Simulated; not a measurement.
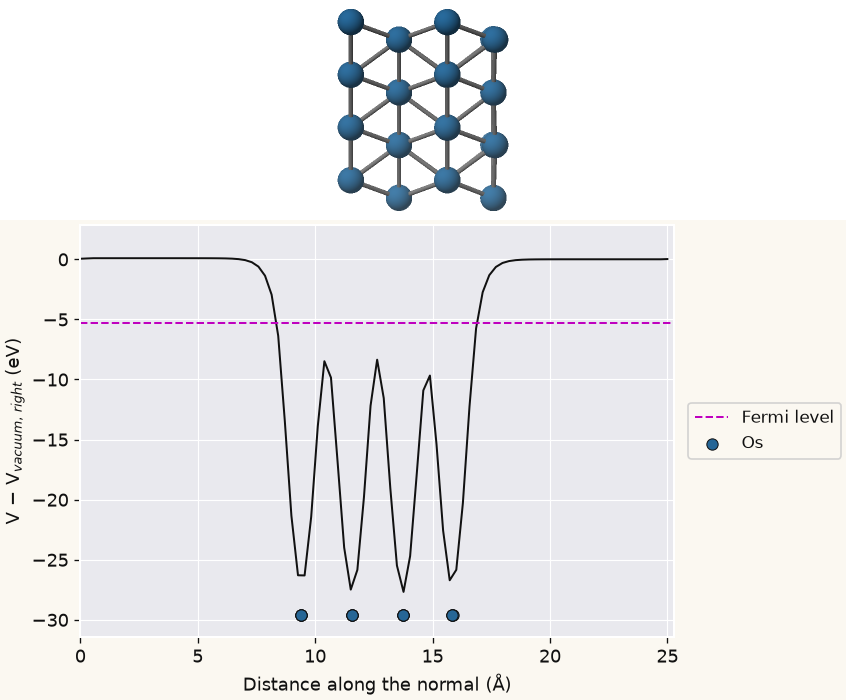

Plane-averaged electrostatic potential energy of an electron across the slab; circles at the bottom mark the heights of the atoms. The structure is drawn too.

This input was run:

```
crystal:
  lattice:
    - [5.4699229141, 0.0, 0.0]
    - [-2.734961457, 4.7370922003, 0.0]
    - [0.0, 0.0, 25.2768484423]
  atoms:
    - { symbol: Os, position: [0.3333333333, 0.1666666667, 0.3164951524] }
    - { symbol: Os, position: [0.3333333333, 0.6666666667, 0.3164951524] }
    - { symbol: Os, position: [0.8333333333, 0.1666666667, 0.3164951524] }
    - { symbol: Os, position: [0.8333333333, 0.6666666667, 0.3164951524] }
    - { symbol: Os, position: [0.1666666667, 0.3333333333, 0.4020839929] }
    - { symbol: Os, position: [0.1666666667, 0.8333333333, 0.4020839929] }
    - { symbol: Os, position: [0.6666666667, 0.3333333333, 0.4020839929] }
    - { symbol: Os, position: [0.6666666667, 0.8333333333, 0.4020839929] }
    - { symbol: Os, position: [0.3357994189, 0.1678817001, 0.4880135689] }
    - { symbol: Os, position: [0.3333321209, 0.6666344949, 0.4877866383] }
    - { symbol: Os, position: [0.8321186511, 0.1679227906, 0.4880086965] }
    - { symbol: Os, position: [0.8322223699, 0.6644190088, 0.4880366358] }
    - { symbol: Os, position: [0.1652639981, 0.3304173525, 0.5698465929] }
    - { symbol: Os, position: [0.1654630444, 0.8350627762, 0.5698802254] }
    - { symbol: Os, position: [0.6666902531, 0.3333963023, 0.5729302762] }
    - { symbol: Os, position: [0.6695554761, 0.8350489885, 0.5698762485] }
basis:
  ecutwfc: 420
kpoints:
  mp_grid: { grid: [4, 4, 1] }
hamiltonian:
  xc: pbe
  dispersion: d3bj
scf:
  occupations: { method: gaussian, width: 0.1 }
output:
  forces: true
  eigenvalues: true
  write_density: true
  volumetric_format: npy
efield:
  axis: 3
  dipole_correction: true
  ramp_width: 0.04
```

Launched with:
```bash
dft run input.yaml --threads 4 --pin off --max-ram 12288MiB --backend cpu --events-out ev --progress --plain --runs-dir out
```

**What is the work function?**

The work function is 5.33 eV at the right face and 5.42 eV at the left.

**Do the two faces differ, and what does that say about the slab's dipole?**

The vacuum levels differ by 0.09 eV, so the slab carries a dipole along its normal.

**How thick are slab and vacuum?**

The outermost atoms are 6.5 Å apart, which leaves 18.8 Å of vacuum in a cell 25.3 Å high.

The atoms aren't at rest in this cell (largest force 0.9 eV/Å), so the relaxed material can differ. Spin-orbit coupling is left out, which matters for Os.

The PBE+D3(BJ) single point behind this (16 atoms in its input) took 16 s of wall time on 4 threads of Intel Xeon Platinum 8488C (Sapphire Rapids), with a peak memory of 2.3 GiB. The host was shared, and the program was a development build.
